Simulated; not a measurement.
# V_Zn-H in ZnS (F-43m), charge +1, part 2 of 2

One charge state (+1) of a complex in ZnS (F-43m), run in a cell of 54 host atoms with 1 Zn taken out and 1 H put in.

Plane-wave PAW DFT, r2SCAN; relaxation and single points of a defect supercell at fixed charge in a uniform background.

So far: The structure; Relaxing the atoms, r2SCAN.

### 2. Relaxing the atoms, r2SCAN (continued)

Level of this step: plane-wave PAW DFT, r2SCAN; relaxation of all atoms of a defect supercell at fixed charge in a uniform background; PAW set soft_1.

Relaxation path:

```csv
step,energy less that of the first step (eV),largest force component (eV/Å)
1,0.0000,1.5224
2,-0.6686,0.8212
3,-0.8930,0.4626
4,-0.9167,0.0723
5,-0.9173,0.0256
6,-0.9177,0.0020
```

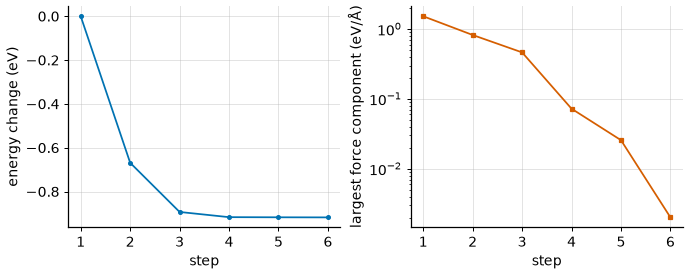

Energy and largest force along the relaxation.

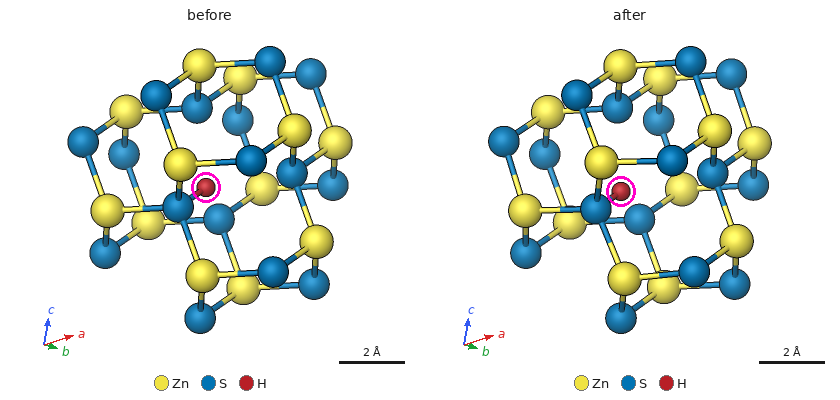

Before and after: the atoms that start within 5 Å of the centre. H54, which moves most, is ringed if it is among them.

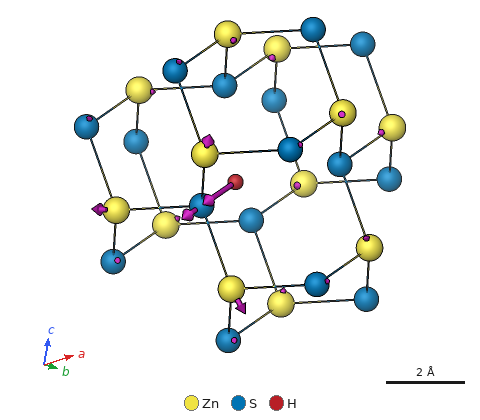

Displacements in the relaxation from the typed sites near the centre, exaggerated, the mean shift taken out; the longest in the cell stands for 0.29 Å.

The atoms that moved most (Å, from the sites as typed, ahead of the random displacement, the mean shift of all atoms taken out):

```csv
atom,dx,dy,dz,length
H54,-0.168,-0.168,-0.169,0.291
S22,-0.082,-0.082,-0.082,0.142
Zn29,0.078,-0.049,-0.050,0.105
Zn41,-0.050,0.078,-0.050,0.105
Zn45,-0.049,-0.049,0.078,0.104
Zn43,-0.028,-0.028,-0.012,0.041
Zn11,-0.012,-0.028,-0.028,0.041
Zn52,-0.028,-0.012,-0.028,0.041
```

The largest force component ends at 0.0020 eV/Å, within the tolerance of 0.02 eV/Å. The energy fell by 0.92 eV, counted from the randomly displaced start.

Neighbours of the ideal centre at the end:

```csv
atom,distance (Å)
H54,1.126
S40,2.344
S24,2.346
S28,2.348
S22,2.478
Zn11,3.770
Zn43,3.771
Zn52,3.772
Zn5,3.783
Zn9,3.784
Zn37,3.784
Zn25,3.786
Zn50,3.786
Zn35,3.787
```

Neighbours of the added atoms: H54: S22 1.35, S24 2.92, S40 2.92 Å.

### 3. Single point

Defect states can disperse in a cell of this size, so the energy is taken again at a 2×2×2 shifted mesh, on the relaxed structure. This run also reports how far each state near the gap is spread, and the spin density at the nuclei.

The sampling is now a 2×2×2 shifted mesh.

The input, qp1_M2.point/input.yaml:

```yaml
crystal:
  checkpoint: "../qp1_M2.relax.run"
  host: checkpoint
total_charge: 1
basis:
  ecutwfc: 500
  xc_grid: 2
hamiltonian:
  xc: r2scan
  pseudopotentials: { kind: paw, paw: { folder: soft_1 } }
kpoints:
  mp_grid: { grid: [2, 2, 2], shift: [0.5, 0.5, 0.5] }
magnetization:
  spin_polarized: true
  initial_magnetization: 2
  spin_locking: { lock_magnetization: hard }
scf:
  occupations: { method: fermi_dirac, width: 0.01 }
  max_iter: 100
output:
  forces: true
  eigenvalues: true
  charged_corrections:
    epsilon: 6.09
    static_epsilon: 9.21
    defect_position: [0.666667, 0.333333, 0.666667]
  eigenstates: { localisation: true }
  populations: true
  efg: {}
checkpoint:
  read: "../qp1_M2.relax.run"
  write: "../qp1_M2.point.run"
  compress: false
  write_wavefunctions: false
  write_every: 100000
```

Started as:

```sh
dft run input.yaml --threads 4 --pin off --max-ram 15073MiB --backend cpu --events-out ev --progress --plain --runs-dir out
```

Numbers of over 12 decimals in the logs are rounded to 6 here.

The program printed:

```text
[...]
crystal.checkpoint: the structure is that of <dir>, a `relax` run, at its step 6: its result, under r2scan at a charge of 1 e; 54 atoms read, 0 with a starting moment; crystal.structure_sha256 for this input is
[...]
Crystal: 54 atoms, lattice volume = 1057.178 Å³
Basis set: ecut = 500 eV, 26813 PW (Γ), exchange–correlation on 180×180×180 points (8 copies of the dense FFT grid, shifted against one another)
Bands: 292, of which v1, the nominal top of the filled ones, is band 237 counted from 1 (236 counted from 0)
Symmetry: 1 space group operations
[...]
k-points: 4 of 8 (time reversal used)
[...]
Stability of the state it starts from, as read at its close in the collinear treatment: not read, because the mixer in use, unlike msr1, does not test its closes by its own steps (another_mixer); its run was given moments
Starting moments: Σ|m| = 2 μB on 54 of 54 sites; this step starts from the density that it was given
[...]
SCF iter  18: F=-110995.388268 eV  HF=-110995.388268 eV  |F-HF|=1.74e-8  |Δ(HF+E_count)|=   2.59e-9  Δρ=5.91e-7 (↑5.87e-7 ↓5.91e-7)  dr2=1.92e-8  dr2_τ=4.67e-11  dr2_m=1.60e-10  M=2.000 μB ∫|m|=2.240 μB  ethr=9.07e-12  ⟨swp⟩=3.0  Hψ=5969  notcnv=0
SCF 1 converged in 18 iterations: F = -110995.388268 eV  dr2 = 1.92e-8
[...]
this state was not tested for a lower state beside it, because the mixer in use, unlike msr1, does not test its closes by its own steps (another_mixer; see scf.mixing.algorithm and scf.lower_state_search)
SCF converged after 18 iterations
Magnetization: 2.0000 μB (238.0000 up, 236.0000 down)
Absolute magnetization: 2.2498 μB (∫|ρ↑−ρ↓|, with the PAW one-centre terms)
[...]
Per-site moments (μB) at R_I (Å): [(0.00563027, 0.959955), (0.064680, 0.959807), (0.00471807, 0.958412), [... 51 left out ...]
Free energy (F): -110995.388268 eV
[...]
Internal energy: -110995.380874 eV  (E = F + TS)
E sigma→0 (E₀):  -110995.384571 eV
Entropy (-TS):   -0.007394 eV (-0.137 meV/atom)
Fermi energy:    5.182253 (↑ 6.921400, ↓ 5.089006) eV
[...]
--- Forces (eV/Å), atoms counted from 1 ---
  atom   1  Zn    -0.00373448    -0.00365821    -0.00420351
  atom   2  S     -0.01278832    -0.05699881    -0.01222267
  [... 2 atoms left out ...]
  atom   5  Zn     0.03376197     0.02633376     0.09289112
  [... 3 atoms left out ...]
  atom   9  Zn     0.03421104     0.09168846     0.02606209
  [... 1 atom left out ...]
  atom  11  Zn    -0.03758656     0.01066431     0.01091616
  [... 10 atoms left out ...]
  atom  22  S     -0.02087640    -0.02137713    -0.02076645
  [... 1 atom left out ...]
  atom  24  S     -0.04872962    -0.04840037     0.03226033
  [... 3 atoms left out ...]
  atom  28  S     -0.04904278     0.03282445    -0.04950128
  [... 11 atoms left out ...]
  atom  40  S      0.03240475    -0.04893451    -0.04983202
  [... 2 atoms left out ...]
  atom  43  Zn     0.01113623     0.01123307    -0.03842691
  [... 8 atoms left out ...]
  atom  52  Zn     0.01065055    -0.03858689     0.01109779
  [... 1 atom left out ...]
  atom  54  H      0.01990194     0.01954247     0.02008530
  max |Σ_I F_I| component: 1.34e-3 eV/Å
--- PAW observables at the nuclei: V_zz in 10²¹ V/m², potentials from the cell's mean, atoms counted from 1 ---
  [... 8 lines on atoms farther from the defect left out ...]
  atom   5  Zn V_zz =    -1.267876   η = 0.8748   by run symmetry: allowed
            electrostatic potential = -3942.137510 V   contact ρ = 169878.817465 e/Å³   contact ρ_s (e/Å³): all electrons -0.425634, valence -0.418466
  [... 6 lines on atoms farther from the defect left out ...]
  atom   9  Zn V_zz =    -1.265978   η = 0.8687   by run symmetry: allowed
[...]
atom  11  Zn V_zz =    -2.171493   η = 0.2770   by run symmetry: allowed
[...]
atom  22  S  V_zz =   +11.140350   η = 0.0002   by run symmetry: allowed
[...]
atom  24  S  V_zz =    -2.149244   η = 0.5735   by run symmetry: allowed
[...]
atom  28  S  V_zz =    -2.153131   η = 0.5767   by run symmetry: allowed
[...]
atom  40  S  V_zz =    -2.152159   η = 0.5743   by run symmetry: allowed
[...]
atom  43  Zn V_zz =    -2.171841   η = 0.2792   by run symmetry: allowed
[...]
atom  52  Zn V_zz =    -2.169597   η = 0.2785   by run symmetry: allowed
[...]
atom  54  H  V_zz =    +1.971368   η = 0.0000   by run symmetry: allowed
[...]
--- Charged-cell corrections in eV (Makov–Payne, q = +1.000 e, ε = 6.090 of the electrons, 9.210 with the ions) ---
[...]
E_corr1          = +0.335193  (monopole, q²α_M/2εL)
  F Makov-Payne    = n/a  (the rows are of the electrons' constant alone; dft place-levels tells what screens the charge)
[...]
--- Band table (eV; the first three rows and the last of 8) ---
[...]
[... further k-points left out ...]
--- Löwdin populations: 54 sites ---
  site symbol       q [e]    m [muB]
     0     Zn     10.6699     0.0011
     1      S      7.0757     0.0980
  [... 2 atoms left out ...]
     4     Zn     10.6681     0.0010
  [... 3 atoms left out ...]
     8     Zn     10.6681     0.0010
  [... 1 atom left out ...]
    10     Zn     10.6677     0.0007
  [... 10 atoms left out ...]
    21      S      6.6313     0.0180
  [... 1 atom left out ...]
    23      S      6.9667     0.2963
  [... 3 atoms left out ...]
    27      S      6.9665     0.2970
  [... 11 atoms left out ...]
    39      S      6.9666     0.2966
  [... 2 atoms left out ...]
    42     Zn     10.6677     0.0007
  [... 8 atoms left out ...]
    51     Zn     10.6677     0.0007
  [... 1 atom left out ...]
    53      H      0.8389    -0.0026
  spilling = 0.010421 (of n_electrons = 474.000000)
```

Elapsed: 8.6 min, on 4 threads of Arm Neoverse V2, shared host; peak memory 8 GiB; 33 min of CPU time.

Under r2SCAN at a 2×2×2 shifted mesh the largest force component on this structure is 0.09 eV/Å.

From eigenstates.tsv, first k-point; energies on the run's zero. The participation number counts the atoms that a state is spread over, of 54; bands count from 0.

```csv
spin,band,energy (eV),occupation,participation,largest share on,share
down,228,4.624,1.00,35.5,S18,0.07
down,229,4.624,1.00,35.5,S49,0.06
down,230,4.745,1.00,32.5,S24,0.06
down,231,4.810,1.00,43.8,S24,0.03
down,232,4.822,1.00,33.7,S12,0.06
down,233,4.822,1.00,33.7,S44,0.07
down,234,5.106,0.15,28.0,S24,0.10
down,235,5.106,0.15,28.0,S28,0.11
down,236,5.532,0.00,10.1,S24,0.23
down,237,5.532,0.00,10.0,S28,0.25
down,238,8.583,0.00,51.0,Zn3,0.03
up,232,4.707,1.00,28.8,S24,0.09
up,233,4.774,1.00,43.6,S47,0.04
up,234,4.896,1.00,26.4,S40,0.12
up,235,4.896,1.00,26.4,S28,0.11
up,236,5.276,1.00,33.6,S40,0.08
up,237,5.276,1.00,33.6,S28,0.07
up,238,8.560,0.00,51.3,Zn3,0.03
up,239,9.223,0.00,42.1,S22,0.05
up,240,9.475,0.00,37.1,Zn21,0.06
up,241,9.630,0.00,45.8,Zn33,0.04
up,242,9.630,0.00,46.0,Zn19,0.04
```

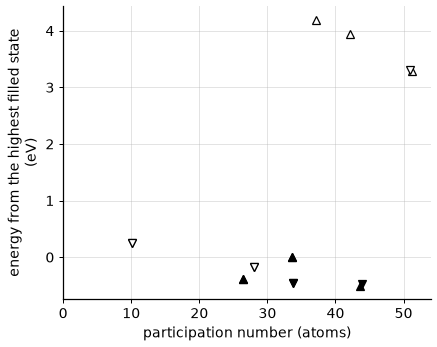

States next to the filling edge at the first k-point: energy against spread. Filled marks are occupied, open marks empty; triangles up and down are the spins.

Löwdin populations of the atoms near the centre, and their excess over far atoms of the same element, which can also hold differences between inequivalent host sites (the log counts sites from 0):

```csv
atom,distance from the centre (Å),electrons,excess
H54,1.13,0.839,-
S40,2.34,6.967,-0.130
S24,2.35,6.967,-0.130
S28,2.35,6.966,-0.130
S22,2.48,6.631,-0.465
Zn11,3.77,10.668,-0.002
Zn43,3.77,10.668,-0.002
Zn52,3.77,10.668,-0.002
```

The largest moments in the atoms' spheres: S28 0.18, S40 0.18, S24 0.18, S16 0.06, S32 0.06, S2 0.06 μB.

Contact couplings A = (2/3) μ0 ge μB gN μN ρs / (2S h), for each element's most abundant magnetic isotope:

```csv
atom,isotope,distance from the centre (Å),contact spin density (e/Å³),A (MHz)
S28,33S,2.35,0.578,14.7
S40,33S,2.34,0.577,14.7
S24,33S,2.35,0.577,14.7
Zn35,67Zn,3.79,-0.426,-8.8
Zn50,67Zn,3.79,-0.426,-8.8
Zn5,67Zn,3.78,-0.426,-8.8
Zn9,67Zn,3.78,-0.425,-8.8
Zn37,67Zn,3.78,-0.425,-8.8
Zn25,67Zn,3.79,-0.425,-8.8
Zn52,67Zn,3.77,-0.347,-7.2
```

From the caveats of place-levels on the r2SCAN run of this state at a 2×2×2 shifted mesh, each cut to its opening words:

- charge +1 (2 μB): it parts from the run at its places by a charge that spreads by about 3.3 Å along one vector (1.6 Å or more is wide), by its potential at epsilon 6.09, taken [...]
- charge +1 (2 μB): its moments are held at its close (magnetization.spin_locking), by a field of 0.093 eV a Bohr magneton, and its energy and levels are of the state that this [...]
- charge +1 (2 μB): flagged: stability check not made

### 4. Results

| Item | Value |
| --- | --- |
| charge | +1 |
| total moment | 2.00 μB, locked in the input |
| energy over the lowest state of this charge, uncorrected | 0.12 eV |
| energy gained in the first finished relaxation of this state as set up | 0.92 eV, from the start as set up |
| largest displacement from the places given at the start | 0.29 Å |
| atoms nearest to the centre | H 1.13, S 2.34, S 2.35, S 2.35, S 2.48, Zn 3.77, Zn 3.77, Zn 3.77, Zn 3.78, Zn 3.78, Zn 3.78, Zn 3.79, Zn 3.79, Zn 3.79 Å |
| states at the filling edge | filled in part |
| largest moment in an atom's sphere | 0.18 μB on S28; 2 others come within a tenth of that |

**Reading.** At charge +1 the cell relaxes by 0.92 eV from its start (a figure that depends in part on that start) in its first finished relaxation; after the last one (r2SCAN) atoms stand up to 0.29 Å from the places given at the start. place-levels (r2SCAN) holds charge +1 at 0 μB (lowest) and 2 μB (0.14 eV over the lowest), and puts (+1/0) at 0.00 eV (with band filling) above the valence top, with a gap of 2.70 eV. Another run of this charge, with another spin or start, lies 0.12 eV lower under r2SCAN at a 2×2×2 shifted mesh, a margin that sampling or further relaxation can turn. The energy fell by 0.918 eV from the randomly displaced start; against the sites as typed, H54 ends farthest off, by 0.29 Å, once the mean shift is taken out. Under r2SCAN at a 2×2×2 shifted mesh, some levels at the filling edge are filled in part, under a smearing of 0.01 eV. Under r2SCAN the spin or a carrier reads as spread out; as far as it is, those hyperfine couplings shrink as the cell grows and aren't those of a centre alone. Keep in mind: r2SCAN makes the gap too small and tends to spread out bound carriers.

[Logs are printed without paths, hosts, clocks, repeated set-up lines and the standing remarks that a program may print on its own settings, such as how far it seeks lower states.]

[Hosts, paths, dates, database ids (printed as entryN), source tags and the programs' standing remarks are cut or masked in the printed files.]

[A defect's name tells the site on which it was built; relaxed atoms can leave that site.]

[For some hosts the program warned that the k-mesh of the response run may be too coarse for force constants and the static dielectric constant; such warnings are not shown here.]
